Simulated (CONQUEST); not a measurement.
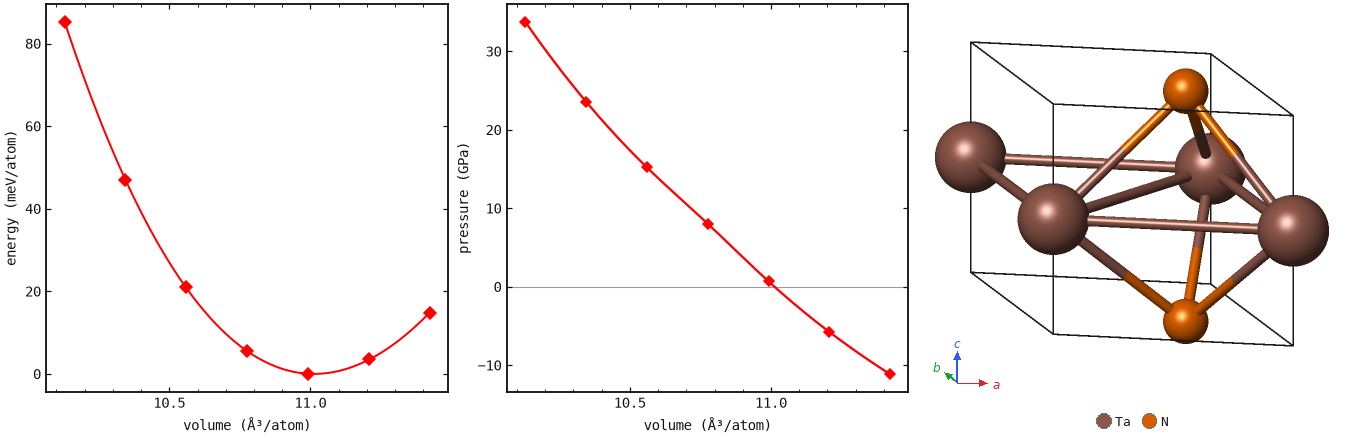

The figure shows the energy and pressure against volume for TaN, space group P-6m2 (No. 187). The conventional cell is drawn beside the plot.

Cell as given: a = 2.883 Å, b = 2.938 Å, c = 5.089 Å, α = 90.00°, β = 90.00°, γ = 90.00°; 4 atoms.

How it was computed, with CONQUEST 1.3: DFT in numerical atomic orbitals with pseudopotentials, no spin polarisation; energies at scaled volumes of the given cell, shape and fractions fixed, counted from the fit's minimum, third-order Birch-Murnaghan fit. Level: PBE.

- k mesh: 9×9×5
- occupations: Fermi–Dirac
- smearing width: 0.05 eV
- potentials: PseudoDojo NC PBE
- program settings: basis DZP, grid points 32,32,60

Q: Give the fitted equation-of-state parameters.

A: A third-order Birch–Murnaghan fit gives V0 = 11.01 Å³/atom, B0 = 333 GPa and B′ = 4.2.

Q: Read off the course of the pressure.

A: It falls from 33.78 GPa at volume 10.13 Å³/atom to −11.16 GPa at 11.42 Å³/atom, and changes sign near 11.01 Å³/atom.

Caveats: shape and atomic fractions are frozen while scaling, which makes layered, chain and framework solids too stiff.

The PBE equation of state behind this took 34 min (wall time) on one thread of Intel Xeon Platinum 8259CL (Skylake/Cascade Lake). The host was shared with other jobs.
